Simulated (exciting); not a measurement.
# X-ray absorption near the F K edge of CsCaF₃ from the Bethe–Salpeter equation

CsCaF₃, cubic, space group Pm3̄m (No. 221), a = 4.521 Å. The absorbing F atom has two Ca at 2.26 Å as nearest neighbours. The all-electron program exciting solved the Bethe–Salpeter equation for the F K edge on LDA bands, with 49 empty bands on 3 × 3 × 3 k-points and a Lorentzian half width of 0.45 eV. One curve leaves out the interaction between the excited electron and the core hole.

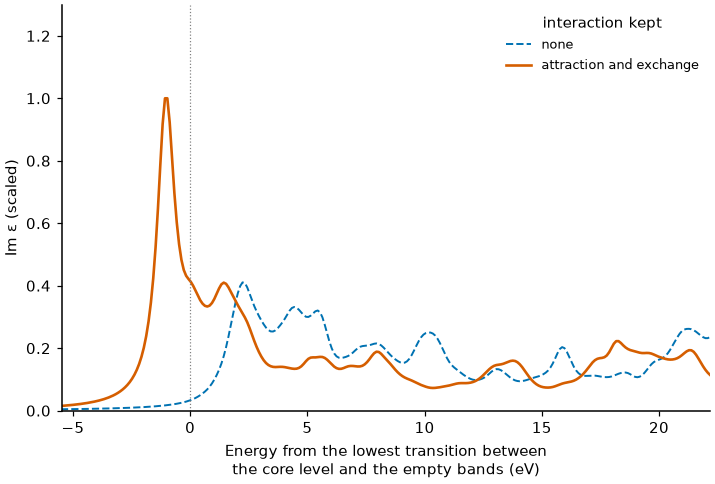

In the range drawn the curve without any interaction is highest at 2.3 eV, the one with the full interaction at −1.0 eV. Of the absorption drawn, the part below 3 eV rises from 16 to 47 %: the attraction between the electron and the hole moves weight down. The maximum at −1.0 eV lies under the onset: there the electron is bound to the core hole. On 27 k-points such energies aren't converged. Fine structure above the first lines is partly a ripple of the mesh. The computed onset is no measured edge energy, so only energy differences are shown. The cell comes from a calculation, not from diffraction.

Wall times in the study that this comes from, which may hold more runs than are used here (exciting, LDA, LAPW, CsCaF3, 5 atoms, k-mesh 3×3×3), on shared hosts:

| run | empty bands | hardware | runs | wall time |
| --- | --- | --- | --- | --- |
| SCF | – | 4 MPI ranks of Arm Neoverse V2 | 2 | 39 to 40 s each |
| core-level BSE | 49 | 4 MPI ranks of Arm Neoverse V2 | 1 | 11 min |
| independent-particle core spectrum, from stored matrix elements | 49 | 4 threads of Arm Neoverse V2 | 1 | 3 s |

Each time is that of one step. Some steps read the files of earlier runs, which need not all be listed here.
